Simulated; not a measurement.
**SiNH₅ (singlet): trial inputs and their diagnosis at distance N1–H4 along a hydrogen transfer = 1.284 Å**

2 inputs are run for SiNH₅ (singlet) as typed; the log has to tell whether the result can be used and what must change.

Method: the settings change from run to run; program: unnamed code, Gaussian basis.

3 further runs of the same task are left out: 2 that didn't finish, 1 set aside as unsound or not needed.

## 1. What is computed

The geometry derives from fragments relaxed apart (PBE0/def2-TZVP) and kept rigid, so it is no stationary point. A hydrogen atom is moved between rigid fragments.

7 atoms, charge 0, spin multiplicity 1.

Atoms are counted from 1 here; the program's logs count them from 0.

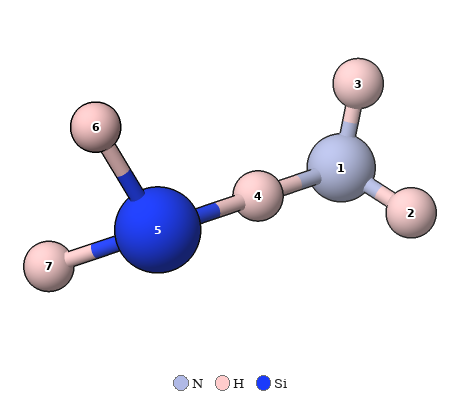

The geometry (nitrogen light blue, hydrogen pink, silicon blue); atoms are numbered from 1 in the order of the file.

As a file:

```
N    -1.8503    0.0253   -0.0188
H    -2.1475    0.9931   -0.0188
H    -2.1475   -0.3770    0.8614
H    -0.5663    0.0253   -0.0188
Si    0.9827    0.0253   -0.0188
H     1.5949   -0.8490    1.0712
H     1.5949   -0.8490   -1.1088
```

## 2. Try 1

Contents of in.yaml:

```yaml
crystal:
  periodic: [false, false, false]
  atoms:
    - {symbol: N, position_ang: [-1.850259, 0.025300, -0.018825]}
    - {symbol: H, position_ang: [-2.147538, 0.993134, -0.018825]}
    - {symbol: H, position_ang: [-2.147538, -0.376999, 0.861435]}
    - {symbol: H, position_ang: [-0.566259, 0.025300, -0.018825]}
    - {symbol: Si, position_ang: [0.982741, 0.025300, -0.018825]}
    - {symbol: H, position_ang: [1.594922, -0.848984, 1.071187]}
    - {symbol: H, position_ang: [1.594922, -0.848984, -1.108837]}
basis:
  gaussian: {orbitals: 6-31G, fitting: {mean_field: def2-universal-jkfit}}
correlation: {method: sc_nevpt2, electrons: outside_noble_gas, active_space: {window: {electrons: 2, orbitals: 2}, states: [{multiplicity: 1, weights: [-1, 1]}]}}
```

On the command line:

```sh
$ dft run in.yaml --threads 1 --pin off --events-out ev --progress --plain --max-ram 2393MiB
```

Log:

```text
Error: set 0 asks for 2 states and needs as many positive weights; it has [-1.0, 1.0]
```

Run time: 0.03 s. Hardware: 1 thread of Arm Neoverse V2, shared host.

**Diagnosis.** The run was refused. The list of states asked for (weights, spin or count) can't be met. Fix: mend what the message names.

## 3. Try 2

Contents of in.yaml:

```yaml
crystal:
  periodic: [false, false, false]
  atoms:
    - {symbol: N, position_ang: [-1.850259, 0.025300, -0.018825]}
    - {symbol: H, position_ang: [-2.147538, 0.993134, -0.018825]}
    - {symbol: H, position_ang: [-2.147538, -0.376999, 0.861435]}
    - {symbol: H, position_ang: [-0.566259, 0.025300, -0.018825]}
    - {symbol: Si, position_ang: [0.982741, 0.025300, -0.018825]}
    - {symbol: H, position_ang: [1.594922, -0.848984, 1.071187]}
    - {symbol: H, position_ang: [1.594922, -0.848984, -1.108837]}
basis:
  gaussian: {orbitals: cc-pVDZ, point_charges: [{charge: -0.50, position_ang: [4.531, 0.508, -0.103]}]}
correlation: {method: sc_nevpt2, electrons: outside_noble_gas, active_space: {window: {electrons: 2, orbitals: 2}, states: [{multiplicity: 1, irrep: Sigma, weights: [1]}]}}
accuracy: high
```

Same command.

Log:

```text
Functional definition: HF
  name "HF"
  cite "Fock, Z. Phys. 61, 126 (1930) doi:10.1007/BF01340294"
  parent pbe
  exchange = exact_x
  correlation = 0
1296 factors; integrals over basis functions are off by at most 3.6e-9 eV
mean field evaluation 1: about -9415.3020 eV, gradient 3.4e1 eV
mean field evaluation 2: about -9415.3056 eV, gradient 3.4e1 eV
mean field evaluation 4: about -9418.5947 eV, gradient 2.8e0 eV
mean field evaluation 8: about -9418.7104 eV, gradient 1.9e-1 eV
mean field -9418.71114072 eV, -346.1312501897 hartree, gradient 5.6e-8 eV, S^2 0.000000; 0 other end points of the search recorded, 0 dependent functions left out; unrestricted orbitals would lower it
reference -9418.71114072 eV, -346.1312501897 hartree; 13, 13 occupied and 44, 44 virtual orbitals, 1296 factors
Error: the irrep Sigma is not accepted for these orbitals, which take A, or 1 to 1
```

Run time: 0.78 s. Hardware: 1 thread of Arm Neoverse V2, shared host.

**Diagnosis.** The run stopped with an error. The symmetry label isn't in the molecule's group. Cure: name an irrep that the log lists.

## 4. Summary

| try | level | ended | cause | time |
| --- | --- | --- | --- | --- |
| 1 | NEVPT2(2,2)/6-31G | refused | the list of states asked for (weights, spin or count) can't be met | 0.03 s |
| 2 | NEVPT2(2,2)/cc-pVDZ | stopped by an error | the symmetry label isn't in the molecule's group | 0.78 s |

1 refused, 1 stopped by an error.
